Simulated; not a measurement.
**BeS (F-43m): birefringence under uniaxial strain**

Cubic BeS (F-43m) is strained along the cube axis z = [001] with x and y held fixed, and the static electronic response is computed along x and z.

Cell: a, b, c = 3.429, 3.429, 3.429 Å (primitive vectors), 2 atoms.

Method: PBEsol, independent particles, k-mesh 8×8×8 with interpolation inside its cells, Gaussian parameter 0.1 eV.

Launch of the response step: `dft run input.yaml --threads 4 --pin off --max-ram 8192MiB --backend cpu --events-out ev --progress --plain --runs-dir out`. The series took 45 s in all, on 4 threads of Intel(R) Xeon(R) Processor @ 2.50GHz (Skylake/Cascade Lake), on a shared host.

| strain along z (%) | ε∞ along x | ε∞ along z | ε_z − ε_x |
| --- | --- | --- | --- |
| -2.0 | 5.9452 | 5.8641 | -0.0811 |
| -1.0 | 5.9098 | 5.8693 | -0.0405 |
| +0.0 | 5.8765 | 5.8765 | +0.0000 |
| +1.0 | ? | ? | ? |
| +2.0 | 5.8155 | 5.8967 | +0.0813 |
| +3.0 | 5.7876 | 5.9097 | +0.1221 |

To first order the splitting is linear in the strain, ε_z − ε_x = −ε² (p₁₁ − p₁₂) · strain.

Working, on the rows shown:

| x = strain | y = ε_z − ε_x |
| --- | --- |
| -0.02 | -0.0811 |
| -0.01 | -0.0405 |
| 0 | 0 |
| 0.02 | 0.0813 |
| 0.03 | 0.1221 |

Means: x̄ = 0.004, ȳ = 0.01636. Σ(x − x̄)(y − ȳ) = 0.006989, Σ(x − x̄)² = 0.00172. Slope = 0.006989 / 0.00172 = 4.063; intercept = ȳ − slope · x̄ = 0.00010698. The line misses the rows shown by at most 0.00011.

Problem. Predict the last column of the withheld row from the fit.

Solution. At x = 0.01 the line gives y = 0.04074. The run gave +0.0406, so the interpolation is off by 0.00014, 0.1 % of the range in the table.

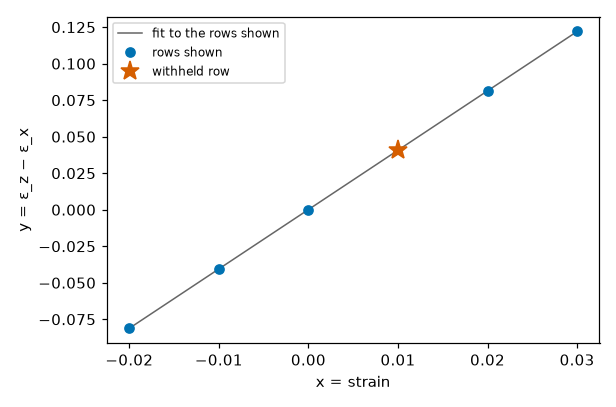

Between the rows on either side of x = 0 the slope is (0.0406 − -0.0405) / (0.01 − (-0.01)) = 4.055. So p₁₁ − p₁₂ = −4.05 / 5.88² = -0.117, and 1 % of strain gives n_z − n_x = +0.0084. These are long-wavelength values at fixed fractional positions; over small gaps they hang strongly on the gap. The cell comes from an older database entry, whose edges can be off by a per cent or so. Excitons are left out and so are local fields; PBEsol gaps are as a rule too small.
